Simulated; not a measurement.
# Spin-resolved density of states of MnO₂

MnO₂ in the trigonal space group R3̄m, a = 2.857 Å and c = 13.752 Å. Computed with LDA+U (a plane-wave cutoff of 420 eV and 12 × 12 × 12 k-points); the density of states was taken on 16 × 16 × 16 k-points. An effective U acts on Mn d (3.9 eV). Moments: Mn 2.7 μB, on a single atom of the cell; whether another order lies lower isn't shown here.

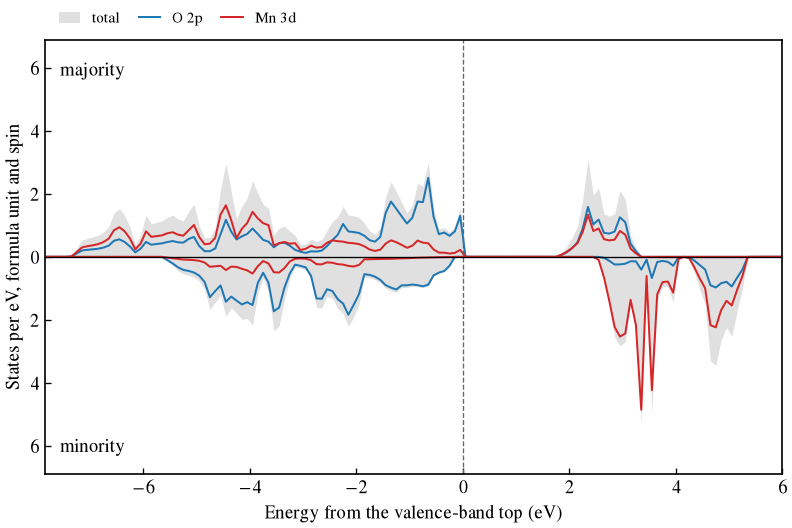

The net spin moment, the surplus of filled majority states, is 3.00 μB per formula unit. The gap is 1.8 eV wide, both spins counted. Averaged over filled and empty states, the Mn 3d states of the two spins are centred at −3.4 and 2.0 eV, an exchange splitting of 5.4 eV, to which U adds.

The structure is taken as given: this run doesn't tell whether it is the form that the compound takes at room conditions.

Cost of the run (SCF, fields at the nuclei and DOS, LDA+U, spin-polarised, MnO2, 3 atoms, k-mesh 12×12×12, cutoff 420 eV, dense mesh 16×16×16): 17 s of wall time on 4 threads of Arm Neoverse V1, shared host.
